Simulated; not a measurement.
**Rb (Im-3m, 1 atom in the cell): from the cell to its phonons**

Task: relax Rb (Im-3m, 1 atom in the cell), then find its harmonic phonons.

Program: an electronic-structure code. Level of theory: DFT PBEsol, scalar-relativistic, plane waves, PAW. Results are calculated unless marked as measured.

The database entry behind the starting cell lists a temperature near 78 K, so it need not match the best structure at ambient conditions.

### 1. The starting structure

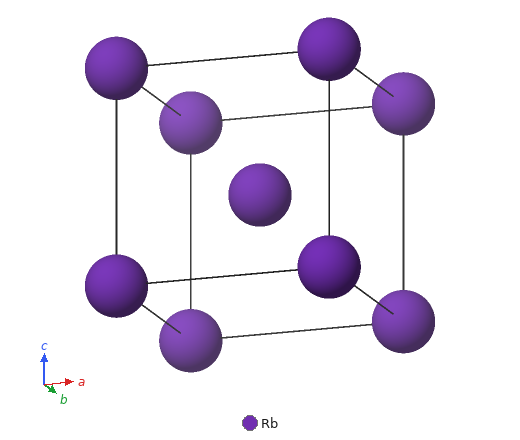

The cell as given, from a free direction (rubidium purple). This picture shows the conventional cell, with its axes. Some periodic images of atoms are drawn too.

### 2. Bringing the structure to rest

The cell and atoms are relaxed, since residual forces and stress would shift the frequencies.

File input.yaml:

```yaml
crystal:
  lattice:
    - [-2.8025, 2.8025, 2.8025]
    - [2.8025, -2.8025, 2.8025]
    - [2.8025, 2.8025, -2.8025]
  atoms:
    - { symbol: Rb, position: [0.0, 0.0, 0.0] }
kpoints:
  mp_grid: { grid: [10, 10, 10] }
hamiltonian:
  xc: pbesol
scf:
  occupations: { method: gaussian, width: 0.1 }
output:
  forces: true
  stress: true
  eigenvalues: true
  write_density: true
  write_potential: true
  elf: true
  volumetric_format: npy
relax:
  adjacent_minimum: "off"
  f_tol: 0.005
  max_steps: 80
  cell: { stress_tol: 0.05 }
```

Command:

```console
> dft run input.yaml --threads 4 --pin off --max-ram 7168MiB --backend cpu --events-out ev --progress --plain --runs-dir out
```

Numbers of over 12 decimals in the logs are rounded to 6 here.

The program printed:

```text
Engine: dft, aarch64-unknown-linux-gnu
Pseudopotentials: kind: paw
Pseudopotential: Rb, paw, valence charge 9, recommended cutoff 420 eV (normal), Rb.paw
Functional definition: PBEsol
  exchange = pbesol_x
  correlation = pbesol_c
Crystal: 1 atoms, lattice volume = 88.043 Å³
Basis set: ecut = 420 eV, 1721 PW (Γ), exchange–correlation on 72×72×72 points (8 copies of the dense FFT grid, shifted against one another)
Bands: 9, of which v1, the nominal top of the filled ones, is band 5 counted from 1 (4 counted from 0)
Symmetry: 48 space group operations
Space group: Im-3m (ITA 229), of the structure as read, at distance tolerance 4.4e-5 Å
k-points: 47 of 1000
Non-local potential: Rb, projectors of the file, l = 0: 3, l = 1: 2, l = 2: 2
PAW form: soft (Blöchl's): semilocal exchange-correlation on the pseudo side does not see the compensation charge
PAW frozen core: Rb, regenerated for the run's functional, and the local potential with it (the file was generated under x = pbe(κ = 0.804, μ = 0.219515), c = pbe(β = 0.066725))
PAW one-centre angular grid: Rb, 110 points (default); XC on 64 Gauss nodes
Initial density: superposition of atomic densities (neutral atoms: chi_scale 0, normalization atom), corrected by the library's trained network
Initial wavefunctions: pseudopotential atomic-orbital guess
Functional: x = pbesol(κ = 0.804, μ = 0.123457), c = pbesol(β = 0.046)
SCF iter   1: F=—  HF=-3216.991031 eV  |F-HF|=—  |Δ(HF+E_count)|=         —  Δρ=6.22e-4  dr2=1.25e-4  ethr=1.77e-3  ⟨swp⟩=7.0  Hψ=3508  notcnv=0
preconditioner: auto → Kerker (q_TF=auto, 1.866 Å⁻¹)  [metal: Δε(μ)=0.083 eV  Ē_g=3.576 eV  σ=0.100 eV  W_gap=0.39  n_scr=12 (ndim 8)  ℏωp=4.0 eV  f_vac=0.000  D(μ)=1.24/eV (n_scr^D=12)]
SCF iter   2: F=—  HF=-3216.991741 eV  |F-HF|=—  |Δ(HF+E_count)|=   7.09e-4  Δρ=2.84e-4  dr2=2.60e-5  ethr=1.39e-6  ⟨swp⟩=3.3  Hψ=1137  notcnv=0
SCF iter   3: F=—  HF=-3216.991751 eV  |F-HF|=—  |Δ(HF+E_count)|=   1.04e-5  Δρ=4.13e-5  dr2=9.43e-7  ethr=2.89e-7  ⟨swp⟩=2.1  Hψ=619  notcnv=0
SCF iter   4: F=—  HF=-3216.991751 eV  |F-HF|=—  |Δ(HF+E_count)|=   4.77e-7  Δρ=1.55e-5  dr2=2.60e-7  ethr=1.05e-8  ⟨swp⟩=1.7  Hψ=523  notcnv=0
iter 5 did not close the SCF: its close was put off for the readings that it lacked (scf_convergence_deferred on its scf_iter line)
SCF iter   5: F=-3216.991751 eV  HF=-3216.991751 eV  |F-HF|=3.66e-9  |Δ(HF+E_count)|=   5.39e-8  Δρ=3.44e-6  dr2=2.61e-8  ethr=2.89e-9  ⟨swp⟩=2.6  Hψ=578  notcnv=0
SCF iter   6: F=-3216.991751 eV  HF=-3216.991751 eV  |F-HF|=4.55e-13  |Δ(HF+E_count)|=  5.22e-10  Δρ=1.40e-6  dr2=3.01e-9  ethr=2.90e-10  ⟨swp⟩=7.6  Hψ=2701  notcnv=0
SCF 1 converged in 6 iterations: F = -3216.991751 eV  dr2 = 3.01e-9
  greatest PAW one-centre occupation: 0.975 electrons in one spin orbital (limit 2), on the Rb atom at site 0 (counted from 0), in its partial waves of l = 0
relax step   1: F+E_penalty+E_count = -3216.99175146 eV  Δ(F+E_penalty+E_count) = +0.000e0 eV  max|allowed force component| = 0.000e0 eV/Å  Δτ_max = 0.0000 Å  P = -0.049 GPa  Ω = 88.043 Å³  (6 SCF iters, dr2 threshold 1.00e-7 eV, accepted)
Initial density: handed on by an earlier stage of this run
Initial wavefunctions: pseudopotential atomic-orbital guess (no wavefunctions were taken with the density)
iter 1 solved again at ethr=1.05e-7 eV; its pass at ethr=3.10e-3 eV (dr2=9.43e-6 eV) is discarded
SCF iter   1: F=—  HF=-3216.991749 eV  |F-HF|=—  |Δ(HF+E_count)|=         —  Δρ=1.49e-6  dr2=3.25e-9  ethr=1.05e-7  ⟨swp⟩=3.8  Hψ=5031  notcnv=0
eigensolver tolerance schedule: the retry pair's looser diagonalisation over-reported the residual by 2896.64 of it (diagonalisation noise at 0.11 of the residual, at the tolerance the schedule requests for it); recorded, not acted on — ethr = c·dr2/N_el stays at c = 1.0e-1
SCF iter   2: F=—  HF=-3216.991751 eV  |F-HF|=—  |Δ(HF+E_count)|=   2.21e-6  Δρ=9.06e-7  dr2=1.62e-9  ethr=3.62e-11  ⟨swp⟩=2.7  Hψ=724  notcnv=0
SCF iter   3: F=—  HF=-3216.991751 eV  |F-HF|=—  |Δ(HF+E_count)|=  2.36e-10  Δρ=3.26e-7  dr2=2.00e-10  ethr=1.80e-11  ⟨swp⟩=1.8  Hψ=552  notcnv=0
SCF iter   4: F=-3216.991751 eV  HF=-3216.991751 eV  |F-HF|=2.27e-12  |Δ(HF+E_count)|=  2.55e-11  Δρ=1.48e-7  dr2=7.59e-12  ethr=1.00e-12  ⟨swp⟩=5.3  Hψ=2405  notcnv=0
SCF 2 converged in 4 iterations: F = -3216.991751 eV  dr2 = 7.59e-12
relax step   2: F+E_penalty+E_count = -3216.99175146 eV  Δ(F+E_penalty+E_count) = -4.998e-10 eV  max|allowed force component| = 0.000e0 eV/Å  Δτ_max = 0.0000 Å  P = -0.049 GPa  Ω = 88.043 Å³  stress off target by 4.93e-2 GPa  SCF on the basis re-selected at this cell (its energy is not comparable with the rows above)  (4 SCF iters)
basis re-selected at this cell: Δ(F+E_penalty+E_count) = -4.998e-10 eV, ΔP = +0.000 GPa vs the last step (what re-selecting the basis moved, of the pressure what is left beyond the Pulay correction that the steps carried, after the strain that the cell walked since its last selection, with what the two solves' SCF thresholds leave and, on support functions, any second-order correction that the steps lacked; it is no  [...]
SCF converged after 4 iterations
Free energy (F): -3216.991751 eV
Harris-Foulkes:  -3216.991751 eV  (|F-HF|=2.27e-12)
Internal energy: -3216.985531 eV  (E = F + TS)
E sigma→0 (E₀):  -3216.988641 eV
Entropy (-TS):   -0.006221 eV (-6.221 meV/atom)
Fermi energy:    2.015155 eV
--- Per-component energies (eV) ---
  E_band       = -117.830744
  E_kinetic    = 190.854367
  E_local      = -703.426916  (includes V_loc(G=0)·N_el)
  E_nonlocal   = 175.147734
  E_hartree    = 195.996197
  E_xc         = -127.750565
  E_vxc        = -134.265942  (∫ρ·V_xc dr)
  E_paw        = -2569.277261  (= ΣΔE_a)
  E_vpaw       = -38.132421  (= ΣTr[D̂ρ^β])
  E_aug_tail   = -0.000001  (compensation charges beyond the density's cutoff)
  E_ewald      = -378.652756
  E_core_change = 0.123671  (= ΣΔE_core)
  E_smearing   = -0.006221  (= −TS)
  E_closure    = 0.000000  (closes the sum)
  Σ components = -3216.991751   (vs F -3216.991751, Δ=0.00e0)
--- Forces (eV/Å), atoms counted from 1 ---
  atom   1  Rb    -0.00000000     0.00000000     0.00000000
  max |Σ_I F_I| component: 6.16e-32 eV/Å
--- Stress (GPa, compression-positive) ---
       -0.049258      -0.000000       0.000000
       -0.000000      -0.049258       0.000000
       -0.000000      -0.000000      -0.049258
  P = ⅓ Tr σ = -0.0493 GPa (-0.493 kbar)
--- Band table (eV; the first three rows and the last of 47) ---
  k-point 0: bands = ["-26.8239", "-10.8650", "-10.8650", "-10.8650", "-0.0063", "5.7250", "5.7250", "5.7250", "6.6942"]
  k-point 1: bands = ["-26.8234", "-10.8757", "-10.8685", "-10.8650", "0.1153", "5.5301", "5.5583", "5.8378", "6.4682"]
  k-point 2: bands = ["-26.8222", "-10.9032", "-10.8775", "-10.8651", "0.4687", "4.8801", "5.2153", "6.1711", "6.4491"]
  k-point 46: bands = ["-26.8150", "-10.9424", "-10.9424", "-10.9424", "3.2566", "3.2566", "5.3364", "5.3364", "5.3364"]
--- Relaxed structure (1 steps of the walk, 1 accepted, 1 SCFs on fresh bases) ---
  F+E_penalty+E_count = -3216.99175146 eV   max|allowed force component| = 0.000e0 eV/Å   (the final SCF, on the basis selected at the relaxed cell)
  cell:  # Å, volume = 88.0434 Å³
    - [-2.8025, 2.8025, 2.8025]
    - [2.8025, -2.8025, 2.8025]
    - [2.8025, 2.8025, -2.8025]
  atoms:
    - { symbol: Rb, position: [0.0, 0.0, 0.0] }
```

Wall time 1.4 s (4 threads of Arm Neoverse V2, shared host); peak memory 0.35 GiB; 4.8 s of CPU time.

Little changed from the start: no atom moved by 0.005 Å and no cell edge by 0.1 %.

This step gave:

| Property | Result |
| --- | --- |
| pressure | -0.04926 GPa |
| volume per atom | 88.04 Å³ |
| gap on the k-mesh | 0 eV |

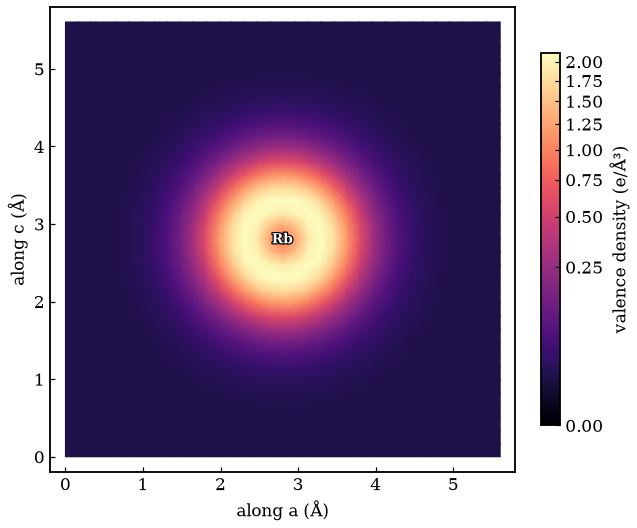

Valence density in the ac plane of the conventional cell at fractional y = 0.000, with atoms of Rb within 0.2 Å of it. It is the smooth field of the valence electrons, not physical close to the nuclei. The map starts off the cell's origin, so that atoms lie inside it. The colour scale is stretched toward low values.

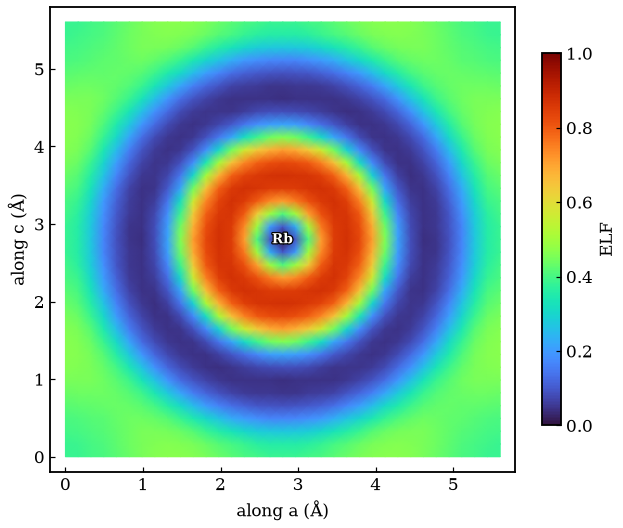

ELF in the ac plane of the conventional cell at fractional y = 0.000, with atoms of Rb within 0.2 Å of it. It is the smooth field of the valence electrons, not physical close to the nuclei. The map starts off the cell's origin, so that atoms lie inside it.

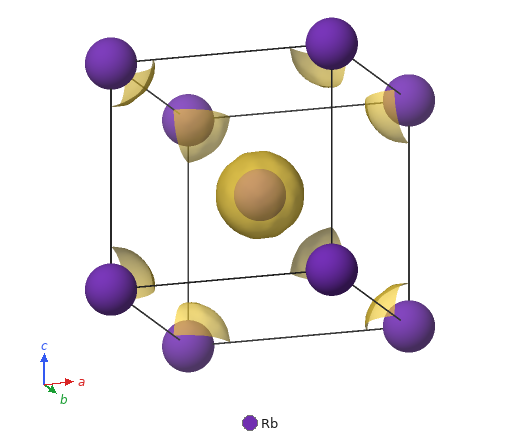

Surface of ELF = 0.79.

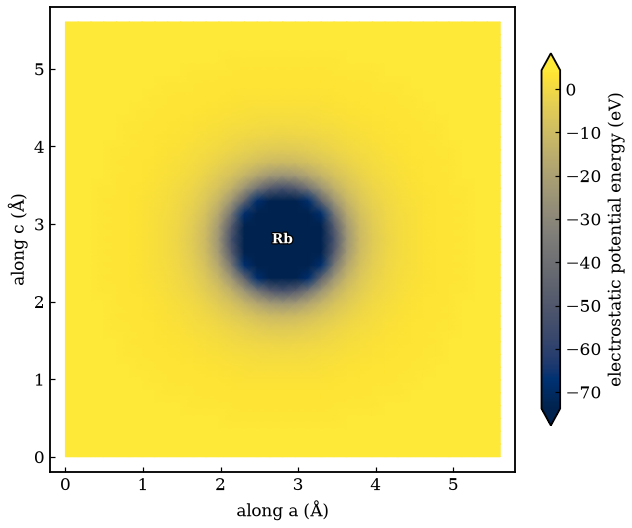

Electrostatic potential energy in the ac plane of the conventional cell at fractional y = 0.000, with atoms of Rb within 0.2 Å of it. With pseudopotentials it is smooth inside the atoms' cores, unlike the true potential. The map starts off the cell's origin, so that atoms lie inside it.

In this step the volume went from 88.04 to 88.04 Å³/atom.

### 3. Tight relaxation

Phonons need a cell at rest on their own settings, so the relaxation is repeated with tight tolerances on forces and stress, using the mesh and the filling of the phonon run that follows.

input.yaml, the sections that differ from step 2:

```yaml
kpoints:
  mp_grid: { grid: [12, 12, 12] }
scf:
  occupations: { method: methfessel_paxton, width: 0.15 }
output:
  forces: true
  stress: true
  eigenvalues: true
relax:
  adjacent_minimum: "off"
  f_tol: 0.001
  max_steps: 60
  cell: { stress_tol: 0.01 }
# crystal, hamiltonian: as in step 2
```

The program printed:

```text
[...]
Crystal: 1 atoms, lattice volume = 88.043 Å³
Basis set: ecut = 420 eV, 1721 PW (Γ), exchange–correlation on 72×72×72 points (8 copies of the dense FFT grid, shifted against one another)
Bands: 9, of which v1, the nominal top of the filled ones, is band 5 counted from 1 (4 counted from 0)
Symmetry: 48 space group operations
[...]
k-points: 72 of 1728
[...]
0.000000       0.000000       0.001091
  P = ⅓ Tr σ = 0.0011 GPa (0.011 kbar)
--- Band table (eV; the first three rows and the last of 72) ---
[...]
--- Relaxed structure (3 steps of the walk, 3 accepted, 1 SCFs on fresh bases) ---
[...]
cell:  # Å, volume = 86.3792 Å³
    - [-2.784729, 2.784729, 2.784729]
    - [2.784729, -2.784729, 2.784729]
    - [2.784729, 2.784729, -2.784729]
  atoms:
    - { symbol: Rb, position: [0.0, 0.0, 0.0] }
[key lines of the parts left out:]
SCF converged after 6 iterations
Free energy (F): -3216.991299 eV
Fermi energy:    2.085429 eV
```

Run time: 3.3 s. Hardware: 4 threads; peak memory 0.38 GiB; 12 s of CPU time.

The steps of the relaxation:

```csv
step,energy less that of the first step (eV),largest force component (eV/Å),pressure (GPa),volume (Å³)
1,0.0000,0.0000,-0.05,88.04
2,0.0000,0.0000,-0.05,87.89
3,-0.0003,0.0000,0.00,86.38
4*,-0.0003,0.0000,0.00,86.38
```

Relaxation steps marked * repeat the geometry before them on a plane-wave basis chosen anew for their cell, so energy and pressure can jump there.

```csv
"conventional cell, symmetrised",before,after,change
a (Å),5.605,5.569,-0.6 %
b (Å),5.605,5.569,-0.6 %
c (Å),5.605,5.569,-0.6 %
volume (Å³/atom),88.04,86.38,-1.9 %
```

Final coordinates:

```xyz
1
Lattice="-2.7847 2.7847 2.7847 2.7847 -2.7847 2.7847 2.7847 2.7847 -2.7847" Properties=species:S:1:pos:R:3 pbc="T T T"
Rb    0.0000    0.0000    0.0000
```

Numbers from this step:

| Quantity | Value |
| --- | --- |
| pressure | 0.001091 GPa |
| volume per atom | 86.38 Å³ |

The forces vanish by symmetry and the pressure is 0.001 GPa, within the tolerances set. The cell now holds 86.38 Å³/atom.

(Continued in part 2 of 2.)

[Logs are printed without paths, hosts, clocks, repeated set-up lines and the standing remarks that a program may print on its own settings, such as how far it seeks lower states.]

[Hosts, paths, dates, database ids (printed as entryN), source tags and the programs' standing remarks are cut or masked in the printed files.]
